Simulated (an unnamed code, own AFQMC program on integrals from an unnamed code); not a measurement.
# H₂O₂ (singlet): AFQMC on the coupled-cluster ladder at distance O1–O2 = 2.347 Å, cc-pVDZ, part 2 of 2

unnamed code, Gaussian basis, and an in-house AFQMC program on its integrals; all values are calculated; cc-pVDZ, frozen cores. Earlier steps stand in the parts before.

### Step 10. Phaseless AFQMC, single-determinant trial on RHF

It reads the integrals that the CCSD(T) run on this determinant wrote.

On the command line:

```bash
> afqmc ham --method phaseless --trial hf --walkers 120 --populations 1 --least-time 40 --time-step 0.005 --steps-per-block 20 --equilibration-blocks 160 --max-blocks 600 --target-error 0.0027 --factor-cut 1e-05 --seed 1912 --taylor-order 6
```

Log:

```text
orbitals 36  electrons 7 7  factors 251 of 351
reference energy -150.61531318 Eh
CCSD correlation -0.48256453 Eh in 16 cycles, weight of the determinant in the CISD state 0.7254
energy of the start -150.615313 Eh
 block  time / (1/Eh)  mean weight  energy / Eh
     1     0.100  1.0017  -150.750282
     2     0.200  1.0022  -150.834125
     3     0.300  1.0007  -150.860161
     4     0.400  1.0059  -150.911703
     5     0.500  1.0040  -150.932791
     6     0.600  1.0032  -150.996840
     7     0.700  1.0005  -150.998664
     8     0.800  1.0031  -151.009304
     9     0.900  0.9994  -151.001367
    10     1.000  0.9955  -151.032044
    20     2.000  0.9983  -151.038108
    39     3.900  1.0011  -151.069515
    58     5.800  1.0021  -151.174975
    77     7.700  0.9997  -151.031842
    96     9.600  1.0010  -151.110483
   115    11.500  1.0020  -151.071818
   134    13.400  0.9981  -151.033184
   153    15.300  0.9981  -151.052206
   172    17.200  1.0028  -151.088026
   191    19.100  0.9971  -151.045333
   210    21.000  1.0045  -151.200577
   229    22.900  1.0036  -150.991812
   248    24.800  0.9992  -151.033782
   267    26.700  1.0019  -151.158219
   286    28.600  1.0008  -151.144665
   305    30.500  1.0022  -151.064653
   324    32.400  0.9997  -151.020361
   343    34.300  1.0004  -151.115446
   362    36.200  1.0003  -151.070071
   381    38.100  0.9992  -151.051100
   400    40.000  1.0007  -151.100338
   419    41.900  0.9996  -151.016354
   438    43.800  1.0004  -151.016383
   457    45.700  0.9998  -151.065161
   476    47.600  0.9997  -150.999381
   495    49.500  0.9988  -151.181491
   514    51.400  0.9998  -151.012265
   533    53.300  1.0024  -151.029838
   552    55.200  1.0037  -151.025453
   571    57.100  1.0021  -151.047616
   590    59.000  1.0023  -151.091225
   609    60.900  1.0010  -151.119467
   628    62.800  1.0010  -151.041783
   647    64.700  1.0000  -151.064496
   666    66.600  1.0004  -150.992682
   685    68.500  1.0002  -151.145212
   704    70.400  1.0009  -151.067236
   723    72.300  0.9995  -151.123751
   742    74.200  1.0018  -151.048087
blocks merged  error / Eh  count
     1  0.002076  600
     2  0.002670  300
     4  0.003339  150
     8  0.003824  75
    16  0.004340  37
    32  0.004249  18
    64  0.003949  9
energy -151.072199 +/- 0.004340 Eh
```

Energy -4110.8840 ± 0.1181 eV. Caveats: constraint bias not in the error; error above the target; other roots.

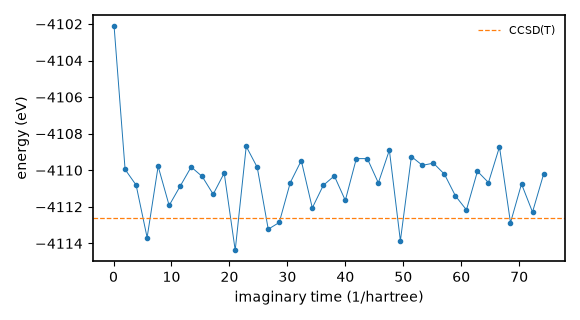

Block energies along the walk.

### Step 11. UHF

in.yaml reads:

```yaml
crystal:
  periodic: [false, false, false]
  atoms:
    - {symbol: O, position_ang: [0.000000, -0.230059, 1.150728]}
    - {symbol: O, position_ang: [0.000000, 0.230059, -1.150728]}
    - {symbol: H, position_ang: [0.000000, 0.671580, 1.489753]}
    - {symbol: H, position_ang: [0.000000, -0.671580, -1.489753]}
basis:
  gaussian: {orbitals: cc-pVDZ}
magnetization: {spin_polarized: true, initial_magnetization: 0}
hamiltonian: {xc: hf}
output: {orbitals: {seedname: orbitals}}
```

On the command line:

```bash
> dft run in.yaml --threads 1 --pin off --events-out ev --progress --plain --max-ram 1382MiB
```

Log:

```text
Functional definition: HF
  name "HF"
  cite "Fock, Z. Phys. 61, 126 (1930) doi:10.1007/BF01340294"
  parent pbe
  exchange = exact_x
  correlation = 0
351 factors; integrals over basis functions are off by at most 1.5e-3 eV
mean field evaluation 1: about -4097.4697 eV, gradient 1.4e1 eV
mean field evaluation 2: about -4097.4946 eV, gradient 1.4e1 eV
mean field evaluation 4: about -4098.4365 eV, gradient 1.3e0 eV
mean field evaluation 8: about -4098.4515 eV, gradient 1.9e-3 eV
mean field evaluation 16: about -4098.5047 eV, gradient 5.6e-1 eV
mean field evaluation 32: about -4098.8564 eV, gradient 1.8e0 eV
mean field evaluation 64: about -4090.9821 eV, gradient 2.8e1 eV
mean field evaluation 96: about -4103.0881 eV, gradient 3.3e-1 eV
mean field evaluation 128: about -4101.8419 eV, gradient 1.1e1 eV
mean field evaluation 160: about -4098.3997 eV, gradient 2.6e-1 eV
mean field -4103.21620229 eV, -150.7904141745 hartree, gradient 5.7e-6 eV, S^2 0.979846; 8 other end points of the search recorded, 0 dependent functions left out
reference -4103.21620229 eV, -150.7904141745 hartree; 9, 9 occupied and 29, 29 virtual orbitals, 351 factors
Total energy: -4103.21620229 eV, -150.7904141745 hartree
```

Run time: 1 s. Hardware: 1 thread of AMD EPYC 7R13 (Zen 3), shared host.

From the report: ⟨S²⟩ of the determinant 0.980 (pure singlet: 0.00). The determinant is far from a pure spin state, so its energy mixes those of several spin states (harmless only where they are near-degenerate, as at dissociation).

### Step 12. CCSD(T) on UHF

in.yaml: that of step 11 with these lines changed.

```diff
@@ -10,3 +10,2 @@
 magnetization: {spin_polarized: true, initial_magnetization: 0}
-hamiltonian: {xc: hf}
-output: {orbitals: {seedname: orbitals}}
+correlation: {method: ccsd_t, electrons: outside_noble_gas, hamiltonian_folder: ham}
```

Same command.

Log:

```text
Functional definition: HF
  name "HF"
  cite "Fock, Z. Phys. 61, 126 (1930) doi:10.1007/BF01340294"
  parent pbe
  exchange = exact_x
  correlation = 0
351 factors; integrals over basis functions are off by at most 1.5e-3 eV
mean field evaluation 1: about -4097.4697 eV, gradient 1.4e1 eV
mean field evaluation 2: about -4097.4946 eV, gradient 1.4e1 eV
mean field evaluation 4: about -4098.4365 eV, gradient 1.3e0 eV
mean field evaluation 8: about -4098.4515 eV, gradient 1.9e-3 eV
mean field evaluation 16: about -4098.5047 eV, gradient 5.6e-1 eV
mean field evaluation 32: about -4102.9432 eV, gradient 3.2e0 eV
mean field evaluation 64: about -4098.3997 eV, gradient 2.6e-1 eV
mean field evaluation 96: about -4098.5390 eV, gradient 1.3e-6 eV
mean field evaluation 128: about -4098.4515 eV, gradient 9.6e-7 eV
mean field evaluation 160: about -4103.1824 eV, gradient 2.2e0 eV
mean field evaluation 192: about -4103.2129 eV, gradient 8.7e-2 eV
mean field evaluation 224: about -4103.0389 eV, gradient 1.3e-4 eV
mean field evaluation 256: about -4102.7201 eV, gradient 5.9e-1 eV
mean field evaluation 288: about -4103.0377 eV, gradient 3.1e-1 eV
mean field evaluation 320: about -4103.0386 eV, gradient 8.5e-2 eV
mean field evaluation 352: about -4103.0389 eV, gradient 4.6e-3 eV
mean field evaluation 384: about -4094.7124 eV, gradient 1.5e1 eV
mean field evaluation 416: about -4095.8962 eV, gradient 1.7e0 eV
mean field evaluation 448: about -4095.6522 eV, gradient 4.0e-1 eV
mean field evaluation 480: about -4102.1965 eV, gradient 1.6e1 eV
mean field evaluation 512: about -4103.0092 eV, gradient 1.5e0 eV
mean field evaluation 544: about -4102.6966 eV, gradient 3.5e-1 eV
mean field evaluation 576: about -4103.0389 eV, gradient 1.6e-2 eV
mean field evaluation 608: about -4094.2730 eV, gradient 1.0e1 eV
mean field evaluation 640: about -4103.2161 eV, gradient 6.8e-2 eV
mean field evaluation 672: about -4103.0341 eV, gradient 3.7e-1 eV
mean field evaluation 704: about -4103.0389 eV, gradient 6.7e-4 eV
mean field evaluation 736: about -4102.6333 eV, gradient 5.9e0 eV
mean field -4103.21620229 eV, -150.7904141745 hartree, gradient 3.6e-6 eV, S^2 0.979846; 23 other end points of the search recorded, 0 dependent functions left out
determinant -4103.21620229 eV, -150.7904141745 hartree, with singles and doubles -4112.20600117 eV, -151.1207831895 hartree
determinant -4103.03887383 eV, -150.7838974736 hartree, with singles and doubles -4112.00967445 eV, -151.1135683159 hartree
determinant -4102.69786062 eV, -150.7713654694 hartree, with singles and doubles -4111.62998165 eV, -151.0996148626 hartree
determinant -4098.53901128 eV, -150.6185305751 hartree, with singles and doubles -4110.98881587 eV, -151.0760524551 hartree
determinant -4097.80613914 eV, -150.5915980208 hartree, with singles and doubles -4110.58847876 eV, -151.0613403374 hartree
determinant -4103.21620229 eV, -150.7904141745 hartree, with singles and doubles -4112.21737725 eV, -151.1212012529 hartree
determinant -4103.03887383 eV, -150.7838974736 hartree, with singles and doubles -4112.01205145 eV, -151.1136556690 hartree
determinant -4098.45146153 eV, -150.6153131811 hartree, with singles and doubles -4111.53354978 eV, -151.0960710570 hartree
2 core orbitals not correlated: weight in the atoms' cores, before any rotation towards them, 1.000 or more for the frozen orbitals, at most 0.000 for the correlated occupied ones
reference -4103.21620229 eV, -150.7904141745 hartree; 7, 7 occupied and 29, 29 virtual orbitals, 351 factors
second order -8.17955958 eV of doubles, -0.00000000 eV of singles
cycle   1  -9.00117708 eV  change   -2.1e-6 eV  update   2.2e-6
perturbative correction -0.11920285 eV, -0.0043806239 hartree
WARN: the results are in doubt because among natural orbitals the method converges to other amplitudes
Total energy: -4112.33658223 eV, -151.1255819550 hartree
In doubt: among natural orbitals the method converges to other amplitudes
```

Run time: 10 s. Hardware: 1 thread of AMD EPYC 7R13 (Zen 3), shared host.

From the report: ⟨S²⟩ of the determinant 0.980 (pure singlet: 0.00); correlation -9.1204 eV; T1 0.014; largest double amplitude 0.04. The determinant is far from a pure spin state, so its energy mixes those of several spin states (harmless only where they are near-degenerate, as at dissociation). Mind the lines of doubt at the end of the log.

This run also writes the integrals to the folder ham.

### Step 13. Phaseless AFQMC, CISD trial on UHF

It reads the integrals that the CCSD(T) run on this determinant wrote.

On the command line:

```bash
> afqmc ham --method phaseless --trial cisd --walkers 60 --populations 1 --least-time 40 --time-step 0.005 --steps-per-block 50 --equilibration-blocks 40 --max-blocks 300 --target-error 0.0009 --factor-cut 1e-05 --start spin_pure --seed 7228 --release-times 0.24,0.51,0.99,1.62,2.4 --release-step 0.03 --release-every 4 --taylor-order 6
```

Log:

```text
orbitals 36  electrons 7 7  factors 251 of 351
reference energy -150.79041417 Eh
CCSD correlation -0.33078705 Eh in 18 cycles, weight of the determinant in the CISD state 0.9077
energy of the start -151.091776 Eh
 block  time / (1/Eh)  mean weight  energy / Eh
     1     0.250  0.9983  -151.107473
     2     0.500  1.0009  -151.119759
     3     0.750  1.0019  -151.140204
     4     1.000  0.9968  -151.121561
     5     1.250  1.0012  -151.131138
     6     1.500  1.0008  -151.126010
     7     1.750  0.9965  -151.126283
     8     2.000  1.0032  -151.129228
     9     2.250  0.9998  -151.134041
    10     2.500  0.9951  -151.140047
    11     2.750  0.9987  -151.135106
    16     4.000  1.0024  -151.128803
    21     5.250  0.9996  -151.141804
    26     6.500  1.0013  -151.130507
    31     7.750  1.0008  -151.131001
    36     9.000  1.0007  -151.134292
    41    10.250  0.9974  -151.125649
    46    11.500  1.0029  -151.135108
    51    12.750  1.0004  -151.135016
    56    14.000  1.0019  -151.129626
    61    15.250  1.0005  -151.146174
    66    16.500  0.9995  -151.135594
    71    17.750  0.9997  -151.128437
    76    19.000  0.9993  -151.124319
    81    20.250  1.0026  -151.139762
    86    21.500  1.0020  -151.142318
    91    22.750  1.0009  -151.136855
    96    24.000  1.0020  -151.139478
   101    25.250  0.9995  -151.129540
   106    26.500  0.9980  -151.124002
   111    27.750  1.0024  -151.132829
   116    29.000  0.9975  -151.131575
   121    30.250  1.0010  -151.137560
   126    31.500  1.0021  -151.138519
   131    32.750  0.9976  -151.128393
   136    34.000  0.9999  -151.136591
   141    35.250  1.0019  -151.164354
   146    36.500  1.0011  -151.145682
   151    37.750  1.0013  -151.146035
   156    39.000  0.9986  -151.137789
   161    40.250  1.0055  -151.133110
   166    41.500  1.0003  -151.129615
   171    42.750  0.9988  -151.125030
   176    44.000  0.9982  -151.127785
   181    45.250  1.0037  -151.127885
   186    46.500  0.9999  -151.138520
   191    47.750  0.9986  -151.141342
   196    49.000  0.9998  -151.126853
blocks merged  error / Eh  count
     1  0.000497  160
     2  0.000580  80
     4  0.000601  40
     8  0.000709  20
    16  0.000757  10
released: time / (1/Eh)  energy / Eh  error  mean overlap
  0.24  -151.134235  0.000924  0.9938
  0.51  -151.134551  0.000835  0.9930
  0.99  -151.135487  0.001218  0.9617
  1.62  -151.133931  0.001569  0.9655
  2.40  -151.133991  0.002315  0.9773
energy -151.133177 +/- 0.000709 Eh
```

Energy -4112.5432 ± 0.0193 eV. Caveats: constraint bias not in the error; other amplitudes.

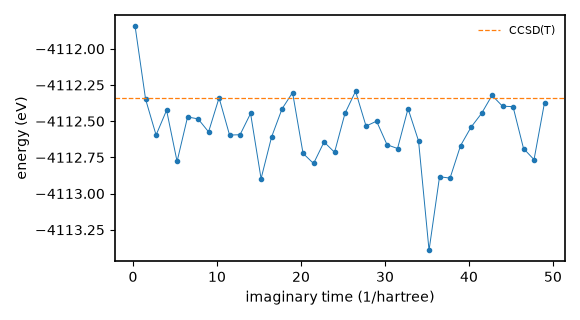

Block energies along the walk.

### Step 14. Phaseless AFQMC, single-determinant trial on UHF

It reads the integrals that the CCSD(T) run on this determinant wrote.

On the command line:

```bash
> afqmc ham --method phaseless --trial hf --walkers 120 --populations 1 --least-time 40 --time-step 0.005 --steps-per-block 20 --equilibration-blocks 160 --max-blocks 600 --target-error 0.0027 --factor-cut 1e-05 --start spin_pure --seed 1912 --taylor-order 6
```

Log:

```text
orbitals 36  electrons 7 7  factors 251 of 351
reference energy -150.79041417 Eh
CCSD correlation -0.33078705 Eh in 18 cycles, weight of the determinant in the CISD state 0.9077
energy of the start -150.796607 Eh
 block  time / (1/Eh)  mean weight  energy / Eh
     1     0.100  1.0017  -150.914763
     2     0.200  1.0011  -150.990152
     3     0.300  0.9996  -151.043318
     4     0.400  1.0040  -151.084228
     5     0.500  1.0032  -151.085553
     6     0.600  0.9998  -151.101756
     7     0.700  1.0010  -151.146493
     8     0.800  1.0006  -151.107881
     9     0.900  0.9993  -151.137823
    10     1.000  0.9962  -151.138887
    15     1.500  1.0017  -151.105985
    29     2.900  1.0001  -151.153296
    43     4.300  0.9995  -151.138285
    57     5.700  1.0022  -151.121441
    71     7.100  1.0036  -151.130408
    85     8.500  1.0020  -151.105709
    99     9.900  1.0001  -151.136101
   113    11.300  1.0006  -151.149877
   127    12.700  0.9981  -151.185121
   141    14.100  0.9989  -151.130824
   155    15.500  1.0009  -151.113224
   169    16.900  1.0004  -151.143983
   183    18.300  1.0008  -151.162712
   197    19.700  0.9982  -151.134054
   211    21.100  1.0026  -151.141168
   225    22.500  1.0010  -151.098142
   239    23.900  1.0007  -151.133387
   253    25.300  1.0008  -151.154922
   267    26.700  1.0011  -151.198452
   281    28.100  1.0010  -151.147928
   295    29.500  0.9993  -151.098579
   309    30.900  1.0010  -151.141875
   323    32.300  1.0003  -151.149663
   337    33.700  1.0003  -151.106400
   351    35.100  0.9953  -151.094949
   365    36.500  1.0001  -151.110814
   379    37.900  1.0002  -151.106310
   393    39.300  1.0014  -151.164387
   407    40.700  1.0069  -151.155374
   421    42.100  1.0023  -151.112290
   435    43.500  0.9996  -151.138318
   449    44.900  1.0045  -151.137544
   463    46.300  1.0021  -151.105135
   477    47.700  1.0016  -151.101550
   491    49.100  0.9996  -151.135847
   505    50.500  0.9985  -151.119702
   519    51.900  0.9995  -151.130965
   533    53.300  1.0042  -151.130888
   547    54.700  0.9975  -151.114909
blocks merged  error / Eh  count
     1  0.001295  400
     2  0.001668  200
     4  0.002041  100
     8  0.002270  50
    16  0.002424  25
    32  0.002726  12
energy -151.132462 +/- 0.002424 Eh
```

Energy -4112.5238 ± 0.0660 eV. Caveats: constraint bias not in the error; other amplitudes.

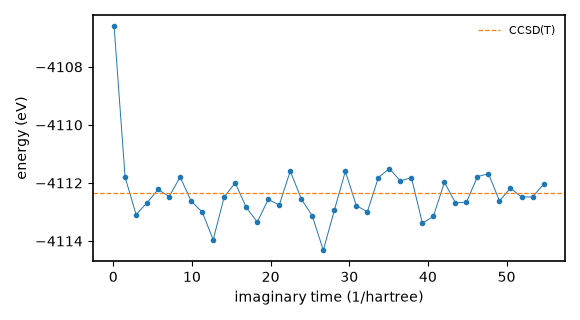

Block energies along the walk.

### Step 15. AFQMC on the ladder

On the RHF determinant, counted from CCSD(T) (a yardstick, not exact):

```
                                                             level  energy (eV)  from CCSD(T) (meV)  statistical error (meV)
                                                                HF   -4098.4515            +14133.6                                  
                                                               MP2   -4111.0314             +1553.7                                  
                                                              CCSD   -4111.5827             +1002.4                                  
                                                           CCSD(T)   -4112.5851                 0.0                                  
               Phaseless AFQMC, CISD trial, step 0.005, 60 walkers   -4112.2179              +367.2                     42.7
Phaseless AFQMC, single-determinant trial, step 0.005, 120 walkers   -4110.8840             +1701.1                    118.1
```

On the UHF determinant, counted from CCSD(T) (a yardstick, not exact):

```
                                                             level  energy (eV)  from CCSD(T) (meV)  statistical error (meV)
                                                                HF   -4103.2162             +9120.4                                  
                                                               MP2   -4111.3958              +940.8                                  
                                                              CCSD   -4112.2174              +119.2                                  
                                                           CCSD(T)   -4112.3366                 0.0                                  
               Phaseless AFQMC, CISD trial, step 0.005, 60 walkers   -4112.5432              -206.7                     19.3
Phaseless AFQMC, single-determinant trial, step 0.005, 120 walkers   -4112.5238              -187.2                     66.0
```

The functionals' totals stand on their own zeros and serve differences with other points: PBE -4117.373 eV; r2SCAN -4119.921 eV; PBE0 -4117.505 eV; B3LYP -4121.859 eV; wB97M-V -4120.399 eV; B2PLYP -4118.367 eV.

### Step 16. What came out

The summary covers parts 1 to 2.

| quantity | value |
| --- | --- |
| Phaseless AFQMC, CISD trial on RHF from CCSD(T) | +367.2 ± 42.7 meV |
| Phaseless AFQMC, single-determinant trial on RHF from CCSD(T) | +1701.1 ± 118.1 meV |
| Phaseless AFQMC, CISD trial on UHF from CCSD(T) | -206.7 ± 19.3 meV |
| Phaseless AFQMC, single-determinant trial on UHF from CCSD(T) | -187.2 ± 66.0 meV |

**Reading.** On RHF the phaseless walk with the CISD trial lies +367.2 meV from CCSD(T), 9 times its error bar. A single-determinant trial moves the result by +1334.0 meV. On UHF the phaseless walk with the CISD trial lies -206.7 meV from CCSD(T), 11 times its error bar. Error bars are statistical and leave out the constraint, the time step and what remains of the start.
